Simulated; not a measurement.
# Structure of RbSi

RbSi in the tetragonal space group I4₁/acd; a = 10.817 Å and c = 17.609 Å. This is the relaxed structure, by PBEsol.

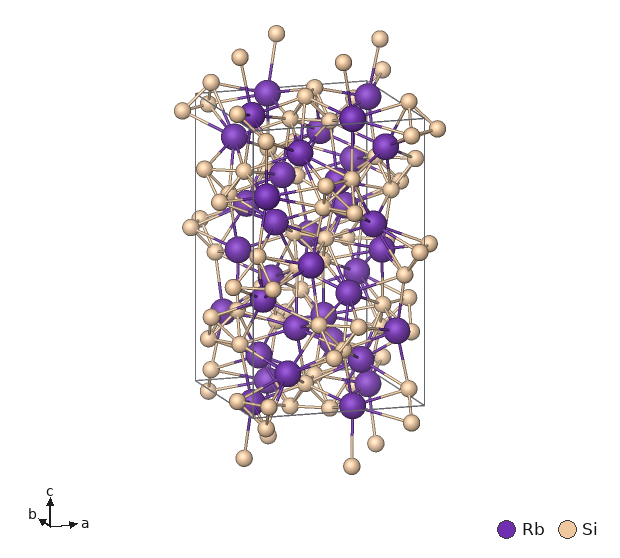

Thin lines mark the conventional cell. Atoms beyond the cell are drawn where they complete the neighbours of those inside.

Of the 32 Rb atoms in the cell, 16 have eight Si neighbours, six at 3.57–3.64 Å and two at 3.75 Å. The other 16 have six Si neighbours, four at 3.57–3.62 Å and two at 3.73 Å. Each Si is bound to seven Rb and three Si. The bonds link all atoms into one three-dimensional net.

The conventional cell holds 32 formula units in 2060.5 Å³, which makes a density of 2.93 g/cm³. Whether RbSi takes this structure at room conditions isn't tested here.

Run time: 2 min on 4 threads of Intel Xeon Platinum 8259CL at 2.50GHz (Skylake/Cascade Lake), shared host (cell relaxation, PBEsol, RbSi, 32 atoms, k-mesh 4×4×4, cutoff 420 eV).
